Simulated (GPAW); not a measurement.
# The N K absorption edge of AlN

AlN, hexagonal, space group P6₃mc (No. 186), with a = 3.113 Å and c = 4.981 Å. The nearest neighbours of the N atom in question are four Al at 1.89 Å. GPAW gave the spectrum, with PBE and dipole transitions into the empty bands. One of the 16 atoms of the repeated cell carries a full core hole. Each line is drawn as a Gaussian of 0.9 eV full width that widens to 3.5 eV at 25 eV.

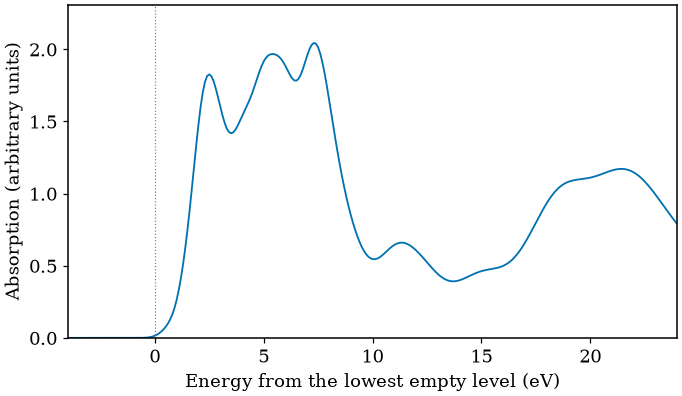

Since the electron starts in a 1s level, only empty states of p character at the N atom show. The curve peaks 7.3 eV above the lowest empty level; further maxima stand at 2.5 eV, 5.4 eV, 11.3 eV and 21.4 eV (89 %, 96 %, 32 % and 57 % of its height). Half of the greatest height is reached at 1.7 eV. The holes repeat every 5.9 Å, close enough that they may still act on each other.

Unless a measurement is named, the values are calculated.

Run times and hardware (GPAW, PBE, AlN, cutoff 500 eV), all on 4 MPI ranks of AMD EPYC 9R14 (Zen 4), shared host:

| run | atoms | k-mesh | spectrum's k-mesh | empty bands | core hole | wall time |
| --- | --- | --- | --- | --- | --- | --- |
| SCF | 4 | 9×9×5 | – | – | – | 6.6 s |
| core-level spectrum | 16 | 4×4×4 | 5×5×5 | 102 | FCH | 1.8 min |
